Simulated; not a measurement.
## Cost against accuracy in the optics of NiSeS (model structure)

Settings are changed, step by step, from a base run on NiSeS (model structure). The structure is a model built here, which may or may not match a known phase.

Program: an electronic-structure code. Level of theory: DFT, PBE, plane-wave PAW, default files, scalar-relativistic, independent-particle optical response without local fields. Results are calculated unless marked as measured.

## 1. The starting structure

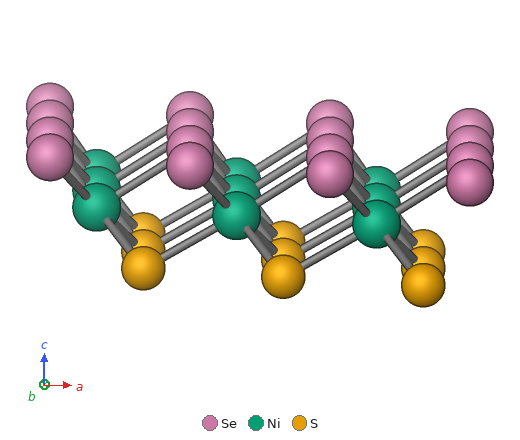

The starting structure, seen nearly edge on (selenium pink, nickel teal, sulfur orange). 3×3×1 cells are drawn. Bonds to atoms that aren't drawn are left out. Some periodic images of atoms are drawn too.

The cell holds 3 atoms: 1 Se, 1 Ni and 1 S. Its edges and angles: a = 3.572 Å, b = 3.572 Å, c = 28.733 Å, α = 90.0°, β = 90.0°, γ = 120.0°. All Pt replaced by Ni in a single layer of PtSeS. Vacuum lies along c. The height across the vacuum is the one that the program set for its solve, not the one typed.

## 2. Relaxation

The structure was built or cut out here, so it is relaxed before any spectrum is computed.

This step: DFT, PBE, plane-wave PAW, default files, scalar-relativistic, relaxation.

Contents of input.yaml:

```yaml
crystal:
  lattice:
    - [3.57231492, 0.0, 0.0]
    - [-1.78615746, 3.09371547, 0.0]
    - [0.0, 0.0, 18.54275283]
  atoms:
    - { symbol: Se, position: [0.0, 0.0, 0.56651336] }
    - { symbol: Ni, position: [0.33333333, 0.66666667, 0.49656398], spin: 1.0 }
    - { symbol: S, position: [0.66666667, 0.33333333, 0.43348664] }
  periodic: [true, true, false]
magnetization:
  spin_polarized: true
kpoints:
  mp_grid: { grid: [9, 9, 1] }
scf:
  occupations: { method: fermi_dirac, width: 0.05 }
hamiltonian:
  xc: pbe
  pseudopotentials: { kind: paw }
output:
  forces: true
  stress: true
relax:
  f_tol: 0.02
  max_steps: 50
  cell: {}
```

On the command line:

```sh
$ dft run input.yaml --threads 4 --pin off --max-ram 8192MiB --backend cpu --events-out ev --progress --plain --runs-dir out
```

Numbers of over 12 decimals in the logs are rounded to 6 here.

What it wrote:

```text
[...]
F+E_penalty+E_count = -12211.54706467 eV   max|allowed force component| = 8.084e-3 eV/Å   (the final SCF, on the basis selected at the relaxed cell)
  cell:  # Å, volume = 294.7104 Å³
    - [3.441432, -9.68728910189999e-18, 0]
    - [-1.720716, 2.980367, 0]
    - [0, 0, 28.733363]
  atoms:
    - { symbol: Se, position: [0, 0, 0.364896] }
    - { symbol: Ni, position: [0.333333, 0.666667, 0.320081] }
    - { symbol: S, position: [0.666667, 0.333333, 0.280814] }
[key lines of the parts left out:]
SCF converged after 13 iterations
Magnetization: -0.0000 μB (20.0000 up, 20.0000 down)
Free energy (F): -12211.547065 eV
Fermi energy:    -5.250339 eV
P = ½ c Tr σ = -0.0260 N/m
```

Wall time 19 s (4 threads of AMD EPYC 9R14 (Zen 4), shared host); peak memory 0.75 GiB; 70 s of CPU time.

With the open boundary the program solves in a cell lengthened to 28.7 Å along the normal; volumes below are of that cell.

Step by step:

| step | energy less that of the first step (eV) | largest force component (eV/Å) | volume (Å³) |
| --- | --- | --- | --- |
| 1 | 0.0000 | 0.8416 | 317.55 |
| 2 | -0.1261 | 0.2523 | 306.31 |
| 3 | -0.1523 | 0.0915 | 293.45 |
| 4 | -0.1531 | 0.0083 | 294.71 |
| 5* | -0.1525 | 0.0081 | 294.71 |

Relaxation steps marked * repeat the geometry before them on a plane-wave basis chosen anew for their cell, so energy and pressure can jump there.

Forces are held to the 6 operations that the run works with; a distortion that breaks them can't arise in this run.

| cell as run | before | after | change |
| --- | --- | --- | --- |
| a (Å) | 3.572 | 3.441 | -3.7 % |
| b (Å) | 3.572 | 3.441 | -3.7 % |

The atoms that moved most (Å, along periodic axes as changes of fractional coordinates times the final cell, across vacuum about the mean position):

| atom | dx | dy | dz | length |
| --- | --- | --- | --- | --- |
| S3 | 0.000 | 0.000 | 0.031 | 0.031 |
| Se1 | 0.000 | 0.000 | -0.020 | 0.020 |
| Ni2 | 0.000 | 0.000 | -0.011 | 0.011 |

The relaxed structure:

```
Se Ni S
1.0
     3.44143    0.00000    0.00000
    -1.72072    2.98037    0.00000
     0.00000    0.00000   28.73336
Se Ni S
1 1 1
Cartesian
  0.0000 0.0000 10.4847
  0.0000 1.9869 9.1970
  1.7207 0.9935 8.0687
```

The relaxation ends with a largest force component of 0.0081 eV/Å. No moment survives the cycle: this start ends non-magnetic.

## 3. Spectrum

With the density converged, the vertical transitions are summed over the zone.

This step: DFT, PBE, plane-wave PAW, default files, scalar-relativistic, independent-particle optical response without local fields.

Contents of input.yaml:

```yaml
crystal:
  lattice:
    - [3.4414319046, 0.0, 0.0]
    - [-1.7207159523, 2.9803674548, 0.0]
    - [0.0, 0.0, 28.7333631775]
  atoms:
    - { symbol: Se, position: [0.0, 0.0, 0.3648955819] }
    - { symbol: Ni, position: [0.3333333333, 0.6666666667, 0.3200807449] }
    - { symbol: S, position: [0.6666666667, 0.3333333333, 0.2808144093] }
  periodic: [true, true, false]
kpoints:
  mp_grid: { grid: [9, 9, 1] }
scf:
  occupations: { method: fixed }
hamiltonian:
  xc: pbe
  pseudopotentials: { kind: paw }
output:
  optics:
    e_range: [0, 10]
    de: 0.05
    sigma: 0.05
    nscf_kmesh: { grid: [18, 18, 1] }
    bands: { spectra_wanted_up_to: 10 }
```

What it wrote:

```text
[...]
Crystal: 3 atoms, lattice volume = 294.710 Å³
Basis set: ecut = 420 eV, 5737 PW (Γ)
Bands: 24, of which v1, the nominal top of the filled ones, is band 20 counted from 1 (19 counted from 0)
[...]
k-points: 12 of 81 (time reversal used)
[...]
SCF 1 converged in 15 iterations: F = -12211.546690 eV  dr2 = 9.00e-13
[...]
SCF converged after 15 iterations
Free energy (F): -12211.546690 eV
[...]
Fermi energy:    -5.384855 eV
[...]
(head of the table of spectra)
# eps_inf(xx yy zz) = 8.412464 8.412464 2.750891
# eps_inf_bands = all
# eps_inf_summed_bands(xx yy zz) = 8.382936 8.382936 2.716752
# eps_inf_completed(xx yy zz) = 8.412464 8.412464 2.750891
# k_sum = mesh_cells
# eps2_relative_error = 0.0006
# eps_inf_relative_error = 0.0038
# f_sum_n_eff(xx yy zz) = 14.165392 14.165392 13.730036 of n_electrons = 40.000000
# f_sum_n_eff_momentum_only(xx yy zz) = 13.776616 13.776616 13.545350
# n_bands = 45
# n_bands_set_by = photon_energy
# valid_up_to_ev = 14.479074
# evaluated_top_ev = 121.000000
# all_electron_strengths = true
# band_completion = completed
# lanczos_steps = 10
# wanted_up_to_ev = 10.000000
# change_inside_cells = 0.0007 (estimated)
```

The job ended after 32 s (4 threads; peak memory 1.3 GiB; 2 min of CPU time).

Numbers from this step:

- static polarisability along x: 16.95 Å
- onset (0.5 % absorbance, or the direct gap if higher): 0.7678 eV
- strongest absorbance peak: 1.099 eV
- peak absorbance: 19.06 %
- least direct gap on the mesh: 0.7678 eV
- bands summed: 45
- spectra valid up to: 14.48 eV
- program's estimate of the k-sum error in Im epsilon: 0.06 %
- electrons in the f-sum: 14.17

The absorbance of the free sheet, E ∥ x or y has structure finer than the step of the table below, so its rows give means over 0.5 eV, whole bins alone (the curve runs from 0 to 10 eV). Peaks (eV: height): 1.10: 19.1, 3.15: 12.3, 3.75: 9.18, 5.10: 6.50, 7.80: 13.0, 9.10: 9.98.

The absorbance of the free sheet, E ∥ x or y by photon energy; means over each step:

| photon energy (eV) | absorbance of the free sheet, E ∥ x or y (%) |
| --- | --- |
| 0.5 | 0.749 |
| 1.0 | 14.3 |
| 1.5 | 12.0 |
| 2.0 | 8.89 |
| 2.5 | 8.34 |
| 3.0 | 9.73 |
| 3.5 | 7.35 |
| 4.0 | 4.66 |
| 4.5 | 3.59 |
| 5.0 | 4.68 |
| 5.5 | 4.72 |
| 6.0 | 3.51 |
| 6.5 | 6.28 |
| 7.0 | 9.31 |
| 7.5 | 9.91 |
| 8.0 | 10.4 |
| 8.5 | 7.83 |
| 9.0 | 9.11 |
| 9.5 | 9.27 |

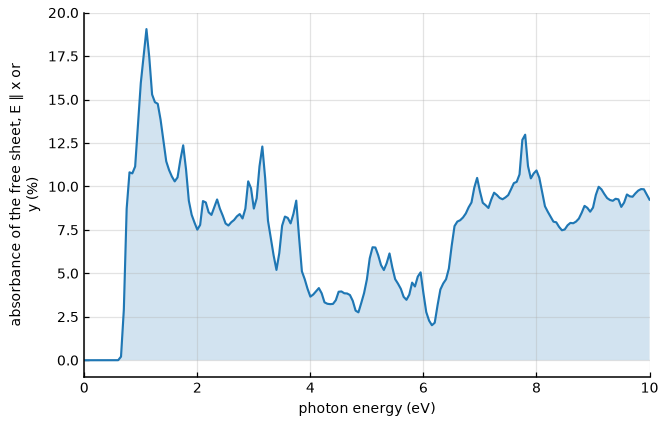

Absorbance of the free sheet, E ∥ x or y against photon energy.

## 4. Functional r2SCAN

The geometry of step 3 again, with the functional and the cutoff changed.

One rung up from the GGA: a meta-GGA.

This step: DFT, r2SCAN, plane-wave PAW, default files, scalar-relativistic, independent-particle optical response without local fields.

Edit input.yaml of step 3 so:

```diff
@@ -15,3 +15,3 @@
 hamiltonian:
-  xc: pbe
+  xc: r2scan
   pseudopotentials: { kind: paw }
```

Total energies of two functionals don't compare. The cutoff isn't typed and follows the default for these files.

What it wrote:

```text
[...]
Crystal: 3 atoms, lattice volume = 294.710 Å³
Basis set: ecut = 500 eV, 7521 PW (Γ), exchange–correlation on 108×108×864 points (64 copies of the dense FFT grid, shifted against one another)
Bands: 24, of which v1, the nominal top of the filled ones, is band 20 counted from 1 (19 counted from 0)
[...]
k-points: 12 of 81 (time reversal used)
[...]
SCF 1 converged in 15 iterations: F = -12230.075493 eV  dr2 = 1.79e-12
[...]
SCF converged after 15 iterations
Free energy (F): -12230.075493 eV
[...]
Fermi energy:    -5.672451 eV
[...]
(head of the table of spectra)
# eps_inf(xx yy zz) = 6.847895 6.847895 2.568290
# eps_inf_bands = all
# eps_inf_summed_bands(xx yy zz) = 6.817620 6.817620 2.533435
# eps_inf_completed(xx yy zz) = 6.847895 6.847895 2.568290
# k_sum = mesh_cells
# eps2_relative_error = 0.0006
# eps_inf_relative_error = 0.0039
# f_sum_n_eff(xx yy zz) = 14.672320 14.672320 14.212811 of n_electrons = 40.000000
# f_sum_n_eff_momentum_only(xx yy zz) = 12.918971 12.918971 12.656227
# n_bands = 44
# n_bands_set_by = photon_energy
# valid_up_to_ev = 14.995820
# evaluated_top_ev = 124.900000
# all_electron_strengths = true
# band_completion = completed
# lanczos_steps = 11
# wanted_up_to_ev = 10.000000
# change_inside_cells = 0.0008 (estimated)
```

It took 58 s on 4 threads; peak memory 1.8 GiB; 3.7 min of CPU time.

Numbers from this step:

* static polarisability along x: 13.37 Å
* onset (0.5 % absorbance, or the direct gap if higher): 0.8905 eV
* strongest absorbance peak: 1.290 eV
* peak absorbance: 17.38 %
* least direct gap on the mesh: 0.8905 eV
* bands summed: 44
* spectra valid up to: 15.00 eV
* electrons in the f-sum: 14.67

The absorbance of the free sheet has structure finer than the step of the table below, so its rows give means over 1 eV, whole bins alone (the curve runs from 0 to 10 eV). Peaks (eV: height): base run 1.1: 19.1, 3.1: 12.3, 3.8: 9.18, 5.1: 6.50, 7.8: 13.0, 9.1: 9.98; functional r2SCAN 1.3: 17.3, 1.9: 13.2, 2.5: 11.2, 4.0: 11.2, 7.5: 11.6, 8.3: 13.1, 9.9: 11.2.

The runs together. The absorbance of the free sheet by photon energy; means over each step:

| photon energy (eV) | base run (%) | functional r2SCAN (%) |
| --- | --- | --- |
| 1 | 10.8 | 8.61 |
| 2 | 9.33 | 10.1 |
| 3 | 8.49 | 8.67 |
| 4 | 5.23 | 6.39 |
| 5 | 4.66 | 4.33 |
| 6 | 3.91 | 4.07 |
| 7 | 8.98 | 4.76 |
| 8 | 9.77 | 10.2 |
| 9 | 8.82 | 8.88 |

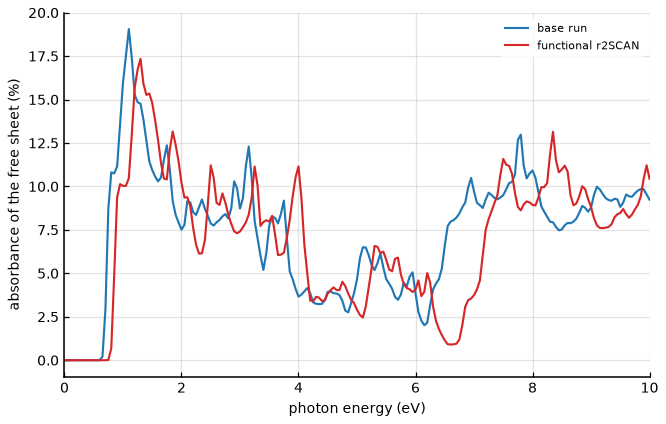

Absorbance of the free sheet against photon energy.

The static polarisability goes from 16.9 to 13.4 Å, the least direct gap goes from 0.768 to 0.891 eV, the onset goes from 0.768 to 0.891 eV and the strongest peak goes from 1.10 to 1.29 eV, at 1.8 times the base run's time.

## 5. Spin-orbit coupling

Does spin-orbit coupling matter here? It needs spinor wave functions, so it costs several times more.

This step: DFT, PBE, plane-wave PAW, default files, with spin-orbit coupling, independent-particle optical response without local fields.

Edit input.yaml of step 4 so:

```diff
@@ -15,4 +15,7 @@
 hamiltonian:
-  xc: r2scan
-  pseudopotentials: { kind: paw }
+  xc: pbe
+  pseudopotentials: { kind: paw_fr }
+magnetization:
+  noncollinear: true
+  spin_orbit: true
 output:
```

What it wrote:

```text
[...]
Crystal: 3 atoms, lattice volume = 294.710 Å³
Basis set: ecut = 420 eV, 5737 PW (Γ)
Bands: 48, of which v1, the nominal top of the filled ones, is band 40 counted from 1 (39 counted from 0)
[...]
k-points: 12 of 81 (time reversal used)
[...]
SCF 1 converged in 19 iterations: F = -12212.029565 eV  dr2 = 7.25e-12
[...]
SCF converged after 19 iterations
Magnetization: |M| = 0.0000 μB,  M = (+0.0000, +0.0000, +0.0000) μB
[...]
Free energy (F): -12212.029565 eV
[...]
Fermi energy:    -5.288204 eV
[...]
(head of the table of spectra)
# eps_inf(xx yy zz) = 8.528468 8.528468 2.748668
# eps_inf_bands = all
# eps_inf_summed_bands(xx yy zz) = 8.498205 8.498205 2.713636
# eps_inf_completed(xx yy zz) = 8.528468 8.528468 2.748668
# k_sum = mesh_cells
# eps2_relative_error = 0.0014
# eps_inf_relative_error = 0.0038
# f_sum_n_eff(xx yy zz) = 14.109388 14.109388 13.664714 of n_electrons = 40.000000
# f_sum_n_eff_momentum_only(xx yy zz) = 13.715013 13.715013 13.468582
# n_bands = 89
# n_bands_set_by = photon_energy
# valid_up_to_ev = 14.457262
# evaluated_top_ev = 121.050000
# all_electron_strengths = true
# band_completion = completed
# lanczos_steps = 10
# wanted_up_to_ev = 10.000000
# change_inside_cells = 0.0006 (estimated)
```

Run time: 3.7 min. Hardware: 4 threads; peak memory 3 GiB; 13 min of CPU time.

Read-outs, printed or worked out from the files:

```
static polarisability along x                         : 17.21 Å
onset (0.5 % absorbance, or the direct gap if higher) : 0.7086 eV
strongest absorbance peak                             : 1.051 eV
peak absorbance                                       : 17.75 %
least direct gap on the mesh                          : 0.7086 eV
bands summed                                          : 89
spectra valid up to                                   : 14.46 eV
program's estimate of the k-sum error in Im epsilon   : 0.14 %
electrons in the f-sum                                : 14.11
```

The absorbance of the free sheet has structure finer than the step of the table below, so its rows give means over 0.5 eV, whole bins alone (the curve runs from 0 to 10 eV). Peaks (eV: height): base run 1.10: 19.1, 3.15: 12.3, 3.75: 9.18, 5.10: 6.50, 7.80: 13.0, 9.10: 9.98; spin-orbit coupling 1.05: 17.7, 3.15: 11.6, 3.60: 8.48, 5.10: 6.58, 7.75: 12.2, 9.10: 10.1.

The runs together. The absorbance of the free sheet by photon energy; means over each step:

| photon energy (eV) | base run (%) | spin-orbit coupling (%) |
| --- | --- | --- |
| 0.5 | 0.749 | 1.21 |
| 1.0 | 14.3 | 14.1 |
| 1.5 | 12.0 | 11.8 |
| 2.0 | 8.89 | 8.97 |
| 2.5 | 8.34 | 8.36 |
| 3.0 | 9.73 | 9.73 |
| 3.5 | 7.35 | 7.33 |
| 4.0 | 4.66 | 4.66 |
| 4.5 | 3.59 | 3.60 |
| 5.0 | 4.68 | 4.62 |
| 5.5 | 4.72 | 4.76 |
| 6.0 | 3.51 | 3.64 |
| 6.5 | 6.28 | 6.33 |
| 7.0 | 9.31 | 9.18 |
| 7.5 | 9.91 | 10.1 |
| 8.0 | 10.4 | 10.3 |
| 8.5 | 7.83 | 7.85 |
| 9.0 | 9.11 | 9.12 |
| 9.5 | 9.27 | 9.27 |

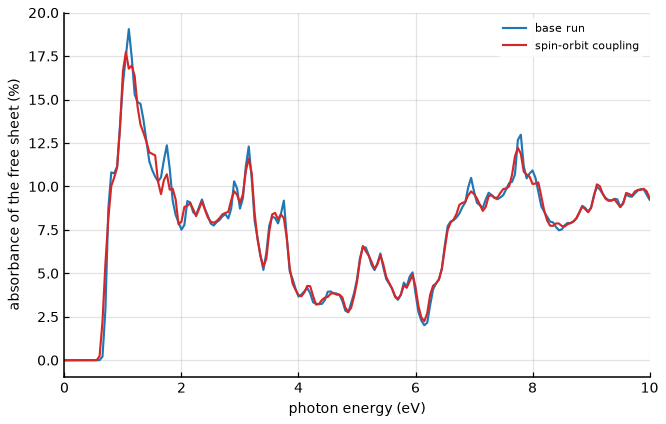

Absorbance of the free sheet against photon energy.

The static polarisability goes from 16.9 to 17.2 Å, the least direct gap goes from 0.768 to 0.709 eV, the onset goes from 0.768 to 0.709 eV and the strongest peak goes from 1.10 to 1.05 eV, at 6.8 times the base run's time.

## 6. The ladder

Times are for 4 threads of AMD EPYC 9R14 (Zen 4), shared host. The runs compared:

| no. | run | static polarisability along x (Å) | onset (0.5 % absorbance, or the direct gap if higher) (eV) | strongest absorbance peak (eV) | time | memory (GiB) |
| --- | --- | --- | --- | --- | --- | --- |
| 1 | spectrum | 16.95 | 0.7678 | 1.099 | 32 s | 1.3 |
| 2 | functional r2SCAN | 13.37 | 0.8905 | 1.290 | 58 s | 1.8 |
| 3 | spin-orbit coupling | 17.21 | 0.7086 | 1.051 | 3.7 min | 3.0 |

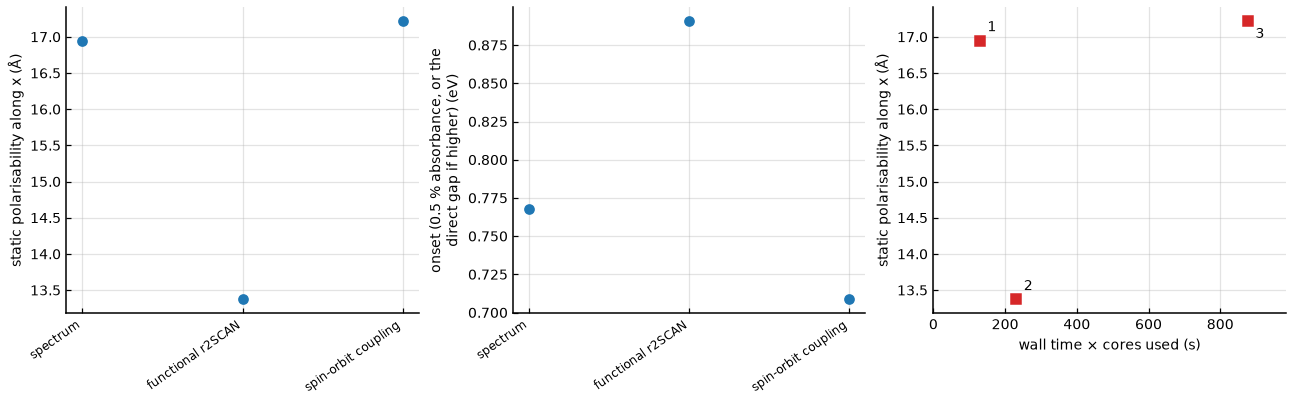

The series as plots; the last panel sets the first result against cost, with the runs numbered as in the table.

## 7. What came out

```yaml
static_polarisability_along_x: 16.9 Å
onset_0p5_absorbance_or_the_direct_gap_if_higher: 0.768 eV
strongest_absorbance_peak: 1.10 eV
peak_absorbance: 19.1 %
```

In words: The static polarisability moves most in “functional r2SCAN” (-21 %) and “spin-orbit coupling” (+2 %). Lines 0.05 eV wide carry a tail of absorption under the direct gap, past the threshold already at 0.66 eV. Across the runs of step 6 the static polarisability along x runs from 13.4 Å (functional r2SCAN) to 17.2 Å (spin-orbit coupling), while the wall time spans a factor of 6.8. Excitons and phonon-assisted transitions are missing, and so are local fields; PBE gaps are as a rule too small, which pulls the onset down and the polarisability up. In the base run ε includes the program's bounded estimate of what the bands above those summed add. The run has no spin polarisation. A start with parallel moments lost them; other magnetic orders weren't tried. In the base run the cell is 28.7 Å high, and the in-plane polarisability is (ε − 1) times that height over 4π; a run in another cell uses its own height.

[Logs are printed without paths, hosts, clocks, repeated set-up lines and the standing remarks that a program may print on its own settings, such as how far it seeks lower states.]

[Hosts, paths, dates, database ids (printed as entryN), source tags and the programs' standing remarks are cut or masked in the printed files.]
